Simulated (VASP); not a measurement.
# Density of states of Zr

Zirconium (Zr) (space group P6₃/mmc, No. 194), with a = 3.238 Å and c = 5.159 Å. Computed with r²SCAN in VASP (14 × 14 × 8 k-points). The cell was relaxed with r²SCAN. Zero is the Fermi level.

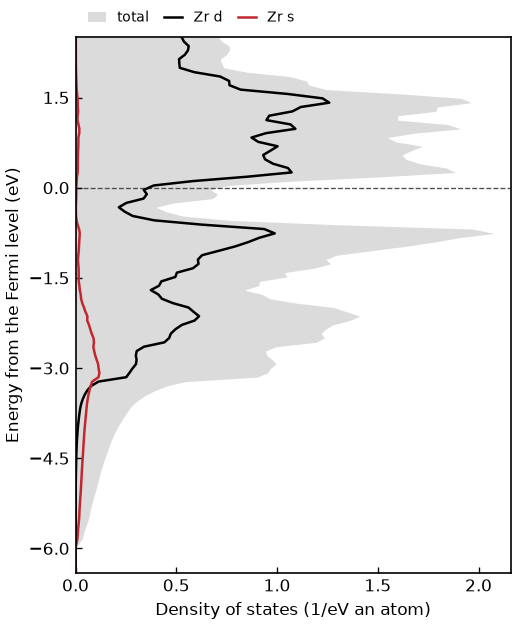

At the Fermi level there are 0.69 states per eV and atom. Free of electron–phonon enhancement, the electronic heat capacity that goes with it has γ = 1.6 mJ/(mol K²). The filled states reach without a break from zero down to about −5.9 eV and hold 4 electrons an atom; taken together they are mainly Zr d (about 40 %). The run's other 8 electrons an atom lie deeper. The curves by orbital and the shares of the total count only what lies inside spheres round the atoms; the rest lies between them.

Cost of the run (VASP, SCF and DOS, r2SCAN, Zr, 2 atoms, k-mesh 14×14×8, cutoff 400 eV): 6.4 min of wall time on 2 MPI ranks of AMD EPYC 7R43 (Zen 3), shared host.
